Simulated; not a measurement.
# Molecular dynamics, with input and output: C2H8GeS (part 1 of 2)

C2H8GeS, SMILES CS[CH2][GeH3], computed with RKS r2SCAN-rvv10/6-31G*.

The geometry comes from this level: PBE0-D4/def2-TZVP.

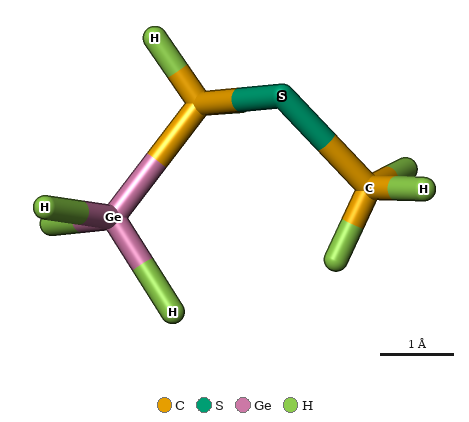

The starting structure (stick view, seen at a tilt). Sticks mark near contacts. Bond lengths as drawn: C–Ge 1.97 Å, C–H 1.09 Å, C–S 1.80 Å and Ge–H 1.54 Å.

Input file:
```yaml
crystal:
  periodic: [false, false, false]
  atoms:
    - {symbol: C, position_ang: [-1.438985, 1.259003, -0.437803]}
    - {symbol: S, position_ang: [-0.359435, 1.259941, 0.996782]}
    - {symbol: C, position_ang: [0.129233, -0.474524, 1.038818]}
    - {symbol: Ge, position_ang: [1.464077, -0.954563, -0.323503]}
    - {symbol: H, position_ang: [-2.295624, 0.600243, -0.281468]}
    - {symbol: H, position_ang: [-1.800045, 2.280870, -0.558350]}
    - {symbol: H, position_ang: [-0.908275, 0.966187, -1.344635]}
    - {symbol: H, position_ang: [0.575454, -0.637212, 2.022223]}
    - {symbol: H, position_ang: [-0.754150, -1.114692, 0.977110]}
    - {symbol: H, position_ang: [2.768300, -0.200438, -0.025718]}
    - {symbol: H, position_ang: [0.966174, -0.566625, -1.725845]}
    - {symbol: H, position_ang: [1.730175, -2.473189, -0.303609]}
basis:
  gaussian: {orbitals: "6-31G*"}
hamiltonian: {xc: {name: r2SCAN}, dispersion: rvv10}
md: {timestep: 2 fs, n_steps: 30, ensemble: nvt_nose_hoover, temperature: 500, initial_velocities: maxwell_boltzmann, seed: 656}
```

Run on 4 threads of Arm Neoverse V1, 23 GiB of memory available, shared host.

Launch command:
```bash
dft run in.yaml --threads 4 --pin off --events-out ev --progress --plain --max-ram 10444MiB
```

Log:
```
Functional definition: r2SCAN+rVV10
  name "r2SCAN+rVV10"
  cite "Furness, Kaplan, Ning, Perdew & Sun, J. Phys. Chem. Lett. 11, 8208 (2020) doi:10.1021/acs.jpclett.0c02405"
  cite "Furness, Kaplan, Ning, Perdew & Sun, J. Phys. Chem. Lett. 11, 9248 (2020) doi:10.1021/acs.jpclett.0c03077"
  cite "Vydrov & Van Voorhis, J. Chem. Phys. 133, 244103 (2010) doi:10.1063/1.3521275"
  cite "Sabatini, Gorni & de Gironcoli, Phys. Rev. B 87, 041108(R) (2013) doi:10.1103/PhysRevB.87.041108"
  cite "Ning et al., Phys. Rev. B 106, 075422 (2022) doi:10.1103/PhysRevB.106.075422"
  parent "r2scan"
  parameter k0 = 0.174
  parameter k1 = 0.065
  parameter a1 = 4.9479
  exchange = r2scan_x(k0 = k0, k1 = k1, a1 = a1)
  correlation = r2scan_c + rvv10(11.95, 0.0093)
1267 factors; their error is unknown
mean field evaluation 1: about -69538.2665 eV, gradient 5.1e1 eV
mean field evaluation 2: about -69531.9280 eV, gradient 6.9e1 eV
mean field evaluation 4: about -69544.1479 eV, gradient 3.1e0 eV
mean field evaluation 8: about -69544.1776 eV, gradient 8.5e-2 eV
mean field evaluation 16: about -69544.1169 eV, gradient 2.0e-4 eV
mean field -69544.11689971 eV, -2555.6991573687 hartree, gradient 2.3e-5 eV, S^2 0.000000; 0 other end points of the search recorded, 0 dependent functions left out
the calculation of the forces begins
reference -69544.11691081 eV, -2555.6991577767 hartree; 34, 34 occupied and 66, 66 virtual orbitals, 1267 factors
md step     0: t =     0.00 fs  T =   500.0 K  F+E_penalty+E_count = -69544.11689971 eV  E_kin = 0.646300 eV  conserved = -69543.47059971 eV  (29 SCF iters)
these checks for a lower state are left out or cut short: starts, cluster_reference, orbital_swaps, neighbouring_geometries, increment
1267 factors; their error is unknown
mean field -69543.93327632 eV, -2555.6924093337 hartree, gradient 1.1e-5 eV, S^2 0.000000; 0 other end points of the search recorded, 0 dependent functions left out
the calculation of the forces begins
reference -69543.93328751 eV, -2555.6924097449 hartree; 34, 34 occupied and 66, 66 virtual orbitals, 1267 factors
md step     1: t =     2.00 fs  T =   387.6 K  F+E_penalty+E_count = -69543.93327632 eV  E_kin = 0.500985 eV  conserved = -69543.43230213 eV  (29 SCF iters)
[... from here on the SCF iterations and repeated set-up lines of each step are left out, up to the last step ...]
md step     2: t =     4.00 fs  T =   287.8 K  F+E_penalty+E_count = -69543.80519148 eV  E_kin = 0.371973 eV  conserved = -69543.43331243 eV  (30 SCF iters)
md step     3: t =     6.00 fs  T =   242.9 K  F+E_penalty+E_count = -69543.76413659 eV  E_kin = 0.313917 eV  conserved = -69543.45049283 eV  (30 SCF iters)
md step     4: t =     8.00 fs  T =   172.1 K  F+E_penalty+E_count = -69543.63862747 eV  E_kin = 0.222515 eV  conserved = -69543.41663422 eV  (30 SCF iters)
md step     5: t =    10.00 fs  T =   223.3 K  F+E_penalty+E_count = -69543.74154148 eV  E_kin = 0.288638 eV  conserved = -69543.45379924 eV  (30 SCF iters)
md step     6: t =    12.00 fs  T =   225.0 K  F+E_penalty+E_count = -69543.72086786 eV  E_kin = 0.290831 eV  conserved = -69543.43148394 eV  (30 SCF iters)
md step     7: t =    14.00 fs  T =   264.1 K  F+E_penalty+E_count = -69543.77804946 eV  E_kin = 0.341401 eV  conserved = -69543.43883870 eV  (30 SCF iters)
md step     8: t =    16.00 fs  T =   299.8 K  F+E_penalty+E_count = -69543.84131392 eV  E_kin = 0.387533 eV  conserved = -69543.45696725 eV  (31 SCF iters)
md step     9: t =    18.00 fs  T =   227.2 K  F+E_penalty+E_count = -69543.70913075 eV  E_kin = 0.293622 eV  conserved = -69543.41973904 eV  (31 SCF iters)
md step    10: t =    20.00 fs  T =   253.8 K  F+E_penalty+E_count = -69543.77556496 eV  E_kin = 0.328082 eV  conserved = -69543.45280435 eV  (31 SCF iters)
md step    11: t =    22.00 fs  T =   229.4 K  F+E_penalty+E_count = -69543.73034387 eV  E_kin = 0.296543 eV  conserved = -69543.44034563 eV  (31 SCF iters)
md step    12: t =    24.00 fs  T =   178.1 K  F+E_penalty+E_count = -69543.65679736 eV  E_kin = 0.230276 eV  conserved = -69543.43421576 eV  (29 SCF iters)
md step    13: t =    26.00 fs  T =   168.9 K  F+E_penalty+E_count = -69543.65538372 eV  E_kin = 0.218263 eV  conserved = -69543.44591470 eV  (30 SCF iters)
md step    14: t =    28.00 fs  T =   154.4 K  F+E_penalty+E_count = -69543.60906237 eV  E_kin = 0.199596 eV  conserved = -69543.41939963 eV  (30 SCF iters)
md step    15: t =    30.00 fs  T =   272.6 K  F+E_penalty+E_count = -69543.79312900 eV  E_kin = 0.352312 eV  conserved = -69543.45241798 eV  (30 SCF iters)
md step    16: t =    32.00 fs  T =   325.4 K  F+E_penalty+E_count = -69543.85373571 eV  E_kin = 0.420605 eV  conserved = -69543.44721627 eV  (30 SCF iters)
md step    17: t =    34.00 fs  T =   314.0 K  F+E_penalty+E_count = -69543.82080211 eV  E_kin = 0.405866 eV  conserved = -69543.43180874 eV  (29 SCF iters)
md step    18: t =    36.00 fs  T =   352.1 K  F+E_penalty+E_count = -69543.88922147 eV  E_kin = 0.455135 eV  conserved = -69543.45400487 eV  (31 SCF iters)
md step    19: t =    38.00 fs  T =   302.9 K  F+E_penalty+E_count = -69543.80344060 eV  E_kin = 0.391517 eV  conserved = -69543.43495582 eV  (29 SCF iters)
md step    20: t =    40.00 fs  T =   265.4 K  F+E_penalty+E_count = -69543.75874566 eV  E_kin = 0.342992 eV  conserved = -69543.44161654 eV  (28 SCF iters)
md step    21: t =    42.00 fs  T =   241.5 K  F+E_penalty+E_count = -69543.72272199 eV  E_kin = 0.312114 eV  conserved = -69543.43913125 eV  (31 SCF iters)
md step    22: t =    44.00 fs  T =   240.4 K  F+E_penalty+E_count = -69543.71370409 eV  E_kin = 0.310696 eV  conserved = -69543.43420288 eV  (31 SCF iters)
md step    23: t =    46.00 fs  T =   270.9 K  F+E_penalty+E_count = -69543.76850991 eV  E_kin = 0.350145 eV  conserved = -69543.45254585 eV  (29 SCF iters)
md step    24: t =    48.00 fs  T =   216.7 K  F+E_penalty+E_count = -69543.67548059 eV  E_kin = 0.280101 eV  conserved = -69543.43253890 eV  (30 SCF iters)
md step    25: t =    50.00 fs  T =   205.4 K  F+E_penalty+E_count = -69543.66181506 eV  E_kin = 0.265488 eV  conserved = -69543.43620000 eV  (29 SCF iters)
md step    26: t =    52.00 fs  T =   248.7 K  F+E_penalty+E_count = -69543.72311802 eV  E_kin = 0.321503 eV  conserved = -69543.44455974 eV  (30 SCF iters)
md step    27: t =    54.00 fs  T =   277.5 K  F+E_penalty+E_count = -69543.75129448 eV  E_kin = 0.358639 eV  conserved = -69543.43930895 eV  (30 SCF iters)
md step    28: t =    56.00 fs  T =   286.7 K  F+E_penalty+E_count = -69543.76747631 eV  E_kin = 0.370530 eV  conserved = -69543.44772063 eV  (30 SCF iters)
md step    29: t =    58.00 fs  T =   238.4 K  F+E_penalty+E_count = -69543.68748447 eV  E_kin = 0.308165 eV  conserved = -69543.43405831 eV  (30 SCF iters)
these checks for a lower state are left out or cut short: starts, cluster_reference, orbital_swaps, neighbouring_geometries, increment
1267 factors; their error is unknown
mean field -69543.67110652 eV, -2555.6827747712 hartree, gradient 1.1e-5 eV, S^2 0.000000; 0 other end points of the search recorded, 0 dependent functions left out
the calculation of the forces begins
reference -69543.67111749 eV, -2555.6827751743 hartree; 34, 34 occupied and 66, 66 virtual orbitals, 1267 factors
1267 factors; their error is unknown
mean field evaluation 256: about -69543.7313 eV, gradient 2.5e-1 eV
mean field -69543.67110652 eV, -2555.6827747712 hartree, gradient 1.3e-5 eV, S^2 0.000000; 1 other end points of the search recorded, 0 dependent functions left out
the calculation of the forces begins
reference -69543.67111749 eV, -2555.6827751743 hartree; 34, 34 occupied and 66, 66 virtual orbitals, 1267 factors
md step    30: t =    60.00 fs  T =   226.4 K  F+E_penalty+E_count = -69543.67110652 eV  E_kin = 0.292698 eV  conserved = -69543.43679034 eV  (29 SCF iters)
```

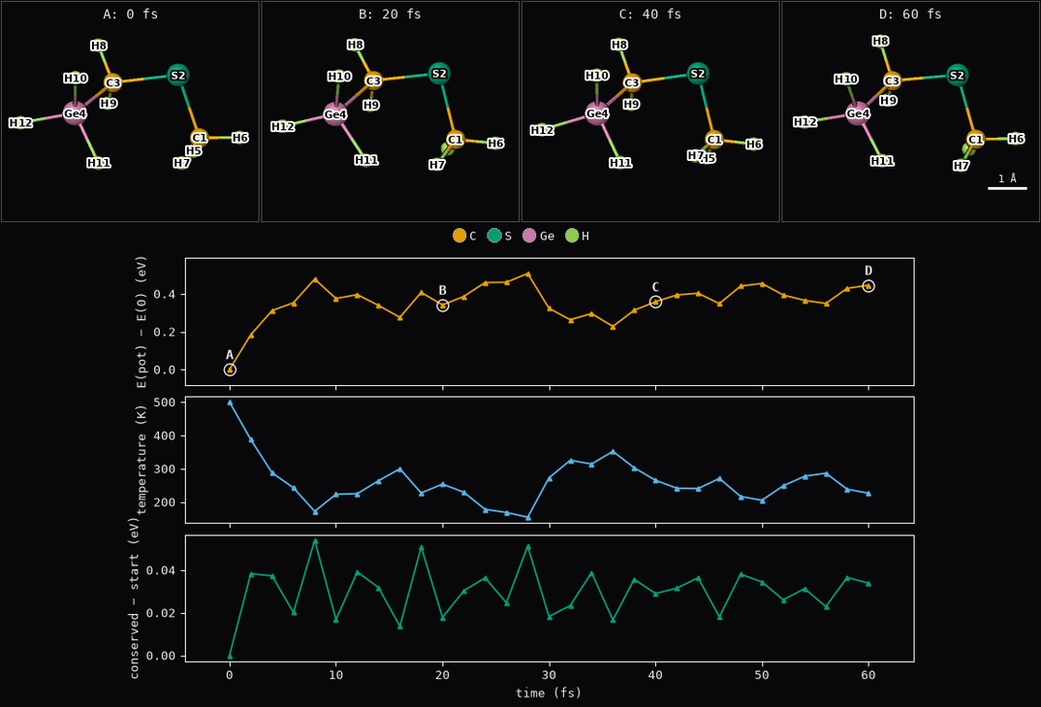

Frames of the molecular dynamics (ball-and-stick, seen at a tilt) above the curves, on which the letters mark them. The trajectory kept here has 31 frames over 60 fs. The temperature starts at 500 K, ranges from 154 to 500 K and averages 268 K over the second half. The potential energy ends 0.446 eV above its first value. The conserved quantity stays within 0.054 eV. After an unweighted best fit of the last frame on the first, the root-mean-square displacement is 0.16 Å, and H12 has moved furthest (0.26 Å).

```
Total energy: -69543.67111749 eV, -2555.6827751743 hartree
Atom 0 at    -1.309432     1.180407    -0.512127 Å, force    -0.875295     0.295602     1.458186 eV/Å
Atom 1 at    -0.342057     1.224323     0.998036 Å, force     0.404023     0.985614     0.062842 eV/Å
Atom 2 at     0.177654    -0.490253     1.085682 Å, force    -0.790942     0.081555     0.633151 eV/Å
Atom 3 at     1.423725    -0.917899    -0.322976 Å, force     0.702429    -1.805431     0.213231 eV/Å
Atom 4 at    -2.115356     0.527808    -0.276768 Å, force    -0.757826    -1.415201    -0.281258 eV/Å
Atom 5 at    -1.868186     2.094568    -0.512476 Å, force     0.133273     1.190301    -0.517974 eV/Å
Atom 6 at    -0.846200     0.943990    -1.440001 Å, force     0.669682    -0.071547    -0.790048 eV/Å
Atom 7 at     0.691990    -0.533885     2.068540 Å, force    -0.210262    -0.442907    -0.434194 eV/Å
Atom 8 at    -0.742230    -1.142795     1.083880 Å, force     0.951459     0.261367     0.102008 eV/Å
Atom 9 at     2.864894    -0.462002    -0.033970 Å, force    -0.099767     0.221685     0.107165 eV/Å
Atom 10 at     1.054588    -0.434040    -1.731378 Å, force    -0.162953    -0.116540     0.025998 eV/Å
Atom 11 at     1.476615    -2.523470    -0.148782 Å, force     0.036179     0.815503    -0.579108 eV/Å
Dipole moment:    -0.208286    -0.141164    -0.148579 e Å
```

Trajectory as extended XYZ (Å, eV, eV/Å), 31 frames, from step=0 to step=30:
```
12
Properties=species:S:1:pos:R:3:forces:R:3 step=0 time_fs=0.0 energy=-69544.11690 temperature=500.0
C    -1.4390    1.2590   -0.4378   -0.0972   0.0019  -0.1432
S    -0.3594    1.2599    0.9968    0.1566   0.4160   0.3348
C     0.1292   -0.4745    1.0388    0.1072  -0.1939  -0.0611
Ge    1.4641   -0.9546   -0.3235    0.0087  -0.0120  -0.0009
H    -2.2956    0.6002   -0.2815   -0.1452  -0.0975  -0.0090
H    -1.8000    2.2809   -0.5584   -0.0664   0.1230  -0.0410
H    -0.9083    0.9662   -1.3446    0.0527  -0.0390  -0.1477
H     0.5755   -0.6372    2.0222    0.0727  -0.0484   0.1164
H    -0.7541   -1.1147    0.9771   -0.1229  -0.1279  -0.0110
H     2.7683   -0.2004   -0.0257    0.0227   0.0148   0.0009
H     0.9662   -0.5666   -1.7258   -0.0010   0.0053  -0.0286
H     1.7302   -2.4732   -0.3036    0.0121  -0.0421  -0.0097
12
Properties=species:S:1:pos:R:3:forces:R:3 step=1 time_fs=2.0 energy=-69543.93328 temperature=387.6
C    -1.4382    1.2437   -0.4269    0.0404   1.1091  -1.5097
S    -0.3575    1.2651    0.9955    0.1034   0.2517   0.4924
C     0.1191   -0.4807    1.0563    0.4900   0.5488  -0.6432
Ge    1.4647   -0.9545   -0.3264   -0.1816   0.9244   0.2813
H    -2.2867    0.5343   -0.3324    0.1669   0.5545   0.0898
H    -1.7570    2.3375   -0.5902    0.0401  -1.6521   0.2969
H    -0.8521    0.9715   -1.3444   -0.4783   0.0946   0.5626
H     0.4882   -0.6286    2.0514    0.6905  -0.1701   0.6837
H    -0.7633   -1.0774    1.0149   -0.9162  -0.7077  -0.3198
H     2.7624   -0.1763   -0.0106   -0.1239  -0.0971  -0.0547
H     0.9794   -0.5991   -1.7405   -0.0733   0.1822   0.0115
H     1.7193   -2.4193   -0.3776    0.2420  -1.0382   0.1094
12
Properties=species:S:1:pos:R:3:forces:R:3 step=2 time_fs=4.0 energy=-69543.80519 temperature=287.8
C    -1.4373    1.2320   -0.4209    0.4391   1.0277  -1.9119
S    -0.3555    1.2706    0.9949    0.0618   0.0637   0.6338
C     0.1106   -0.4850    1.0716   -0.0265   0.1674  -0.0660
Ge    1.4651   -0.9540   -0.3291   -0.3098   1.1012   0.4816
H    -2.2713    0.4896   -0.3799    0.2320   0.8414   0.2545
H    -1.7124    2.3308   -0.6106   -0.3051  -1.6362   0.3857
H    -0.8142    0.9805   -1.3225   -0.5548  -0.0160   0.5243
H     0.4274   -0.6266    2.1067    0.6888  -0.1213  -0.0340
H    -0.8075   -1.0673    1.0405   -0.2487  -0.3242  -0.4437
H     2.7518   -0.1559    0.0025   -0.1726  -0.1650  -0.0905
H     0.9899   -0.6246   -1.7547   -0.1323   0.3277   0.0664
H     1.7176   -2.4053   -0.4475    0.3279  -1.2663   0.1999
12
Properties=species:S:1:pos:R:3:forces:R:3 step=3 time_fs=6.0 energy=-69543.76414 temperature=242.9
C    -1.4350    1.2236   -0.4211    0.9856  -0.1588  -1.2049
S    -0.3534    1.2761    0.9950    0.0419  -0.1286   0.7560
C     0.1020   -0.4888    1.0868   -0.7797  -0.3961   0.5958
Ge    1.4655   -0.9528   -0.3316   -0.3820   0.2723   0.4871
H    -2.2471    0.4771   -0.4177   -0.1198   0.5718   0.4226
H    -1.6795    2.2615   -0.6163   -0.9279   0.1989   0.1233
H    -0.7976    0.9888   -1.2806   -0.0833  -0.3096  -0.2293
H     0.3930   -0.6292    2.1607    0.5150  -0.0611  -0.9440
H    -0.8612   -1.0696    1.0490    0.7820   0.2340  -0.4087
H     2.7346   -0.1418    0.0120   -0.0843  -0.1559  -0.0888
H     0.9953   -0.6376   -1.7663   -0.1629   0.4034   0.1427
H     1.7286   -2.4397   -0.5097    0.2153  -0.4702   0.3483
12
Properties=species:S:1:pos:R:3:forces:R:3 step=4 time_fs=8.0 energy=-69543.63863 temperature=172.1
C    -1.4295    1.2147   -0.4251    1.4982  -1.2666  -0.2729
S    -0.3512    1.2815    0.9960    0.0169  -0.2787   0.8294
C     0.0909   -0.4939    1.1039   -0.8463  -0.3696   0.3229
Ge    1.4656   -0.9516   -0.3339   -0.5121  -0.6715   0.4003
H    -2.2274    0.4865   -0.4393   -0.6260  -0.0411   0.5221
H    -1.6821    2.1997   -0.6173   -1.3526   2.1348  -0.2403
H    -0.7842    0.9853   -1.2475    0.3901  -0.4973  -0.9571
H     0.3783   -0.6341    2.1786    0.4738  -0.0894  -0.9657
H    -0.8850   -1.0629    1.0419    0.9736   0.2935  -0.3008
H     2.7142   -0.1337    0.0182    0.0950  -0.0814  -0.0549
H     0.9944   -0.6351   -1.7725   -0.1635   0.4076   0.2164
H     1.7477   -2.4921   -0.5586    0.0529   0.4597   0.5006
12
Properties=species:S:1:pos:R:3:forces:R:3 step=5 time_fs=10.0 energy=-69543.74154 temperature=223.3
C    -1.4192    1.2017   -0.4300    1.0598   0.6192  -0.8294
S    -0.3490    1.2865    0.9981   -0.0260  -0.3820   0.8347
C     0.0771   -0.5002    1.1220   -0.0854   0.2810  -0.8271
Ge    1.4654   -0.9506   -0.3359   -0.6748  -1.1577   0.3758
H    -2.2318    0.4943   -0.4409   -0.5779  -0.2930   0.5334
H    -1.7366    2.2197   -0.6275   -0.5049   0.2442   0.0436
H    -0.7558    0.9628   -1.2510   -0.0066  -0.2661  -0.6585
H     0.3817   -0.6425    2.1595    0.5837  -0.2061  -0.0667
H    -0.8716   -1.0449    1.0233    0.1786  -0.1730  -0.2054
H     2.6974   -0.1287    0.0223    0.2557  -0.0010  -0.0160
H     0.9873   -0.6170   -1.7704   -0.1421   0.3633   0.2458
H     1.7689   -2.5269   -0.5883   -0.0601   0.9712   0.5697
12
Properties=species:S:1:pos:R:3:forces:R:3 step=6 time_fs=12.0 energy=-69543.72087 temperature=225.0
C    -1.4055    1.1907   -0.4375   -0.0347   1.5335  -1.5319
S    -0.3469    1.2911    1.0011   -0.0696  -0.4676   0.7491
C     0.0630   -0.5056    1.1375    0.9778   1.0124  -1.7625
Ge    1.4649   -0.9503   -0.3377   -0.7556  -1.0931   0.4678
H    -2.2582    0.4909   -0.4221    0.2451   0.0739   0.4363
H    -1.8104    2.2491   -0.6360    0.5312  -1.4573   0.2665
H    -0.7276    0.9300   -1.2798   -0.7224   0.1016   0.0770
H     0.4075   -0.6587    2.1379    0.5844  -0.2913   0.6793
H    -0.8513   -1.0336    0.9968   -0.8267  -0.7301  -0.1269
H     2.6903   -0.1237    0.0258    0.2862   0.0155  -0.0039
H     0.9748   -0.5850   -1.7589   -0.1104   0.2949   0.2111
H     1.7879   -2.5246   -0.5963   -0.1053   1.0077   0.5379
12
Properties=species:S:1:pos:R:3:forces:R:3 step=7 time_fs=14.0 energy=-69543.77805 temperature=264.1
C    -1.3919    1.1846   -0.4500   -0.9051   1.0744  -1.2381
S    -0.3448    1.2951    1.0051   -0.0961  -0.5572   0.5697
C     0.0520   -0.5078    1.1473    1.1140   0.6763  -1.5123
Ge    1.4640   -0.9506   -0.3393   -0.7497  -0.4690   0.6694
H    -2.2753    0.4903   -0.3866    0.8766   0.2690   0.2519
H    -1.8639    2.2227   -0.6343    0.9539  -1.3991   0.1745
H    -0.7271    0.9011   -1.3056   -0.8822   0.2625   0.3246
H     0.4557   -0.6862    2.1422    0.0554  -0.1445   0.0715
H    -0.8626   -1.0502    0.9655   -0.3902  -0.4448   0.1741
H     2.6943   -0.1181    0.0291    0.1665  -0.0453  -0.0268
H     0.9580   -0.5416   -1.7393   -0.0745   0.2123   0.1341
H     1.8028   -2.4836   -0.5836   -0.0686   0.5654   0.4076
12
Properties=species:S:1:pos:R:3:forces:R:3 step=8 time_fs=16.0 energy=-69543.84131 temperature=299.8
C    -1.3812    1.1819   -0.4665   -0.8725  -0.2008   0.0181
S    -0.3428    1.2985    1.0097   -0.0895  -0.6495   0.3206
C     0.0445   -0.5077    1.1523    0.7621  -0.1595  -1.1218
Ge    1.4627   -0.9511   -0.3405   -0.7900   0.6465   0.9286
H    -2.2588    0.5001   -0.3414    0.7852  -0.0502   0.0863
H    -1.8810    2.1426   -0.6260    0.4903   0.2860  -0.1659
H    -0.7603    0.8822   -1.3190   -0.3714   0.1354  -0.0999
H     0.5061   -0.7192    2.1493   -0.5635   0.1112  -0.7061
H    -0.8889   -1.0839    0.9407    0.6251   0.2354   0.5474
H     2.7046   -0.1143    0.0314   -0.0166  -0.1272  -0.0596
H     0.9383   -0.4901   -1.7146   -0.0292   0.1084   0.0602
H     1.8151   -2.4210   -0.5553    0.0701  -0.3357   0.1921
```

The run behind this (12 atoms in its input) took 2.1 min on 4 threads of Arm Neoverse V1. The machine was shared, and the program was a development build.
